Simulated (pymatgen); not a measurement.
# Simulated X-ray powder pattern of RuB₂

RuB₂ is orthorhombic, space group Pmmn (No. 59). What is shown is a simulation from the crystal structure: X-rays of 1.39222 Å, from 10° to 75°, kinematic theory, B factors of 0.7 to 1.1 Å². Lines under 1 % of the strongest are left out.

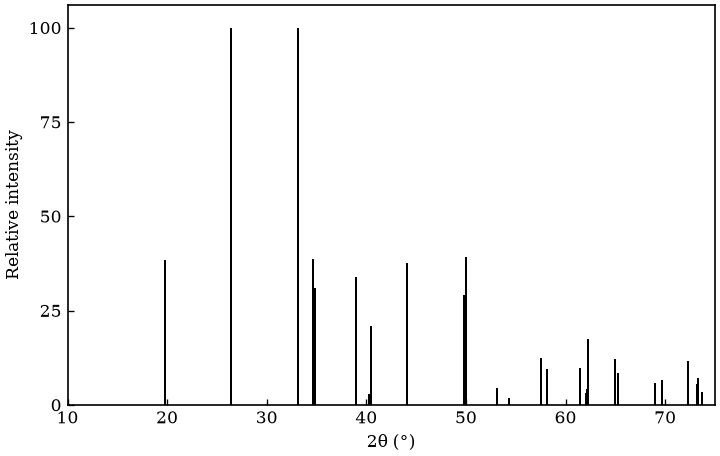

## Questions

1. Which spacing of lattice planes gives the strongest line?
2. Where would the line at 38.94° stand with Cu Kα radiation (1.54184 Å)?

## Answers

1. d = λ / (2 sin θ) = 1.3922 / (2 × sin 16.585°) = 2.439 Å; the planes are (110).
2. The spacing stays at 2.088 Å, so sin θ = 1.54184 / (2 × 2.088) = 0.3692 and 2θ = 43.3°.

Run time: 1.5 s on 1 thread of Arm Neoverse V1, shared host (pymatgen, X-ray powder pattern, B2Ru).
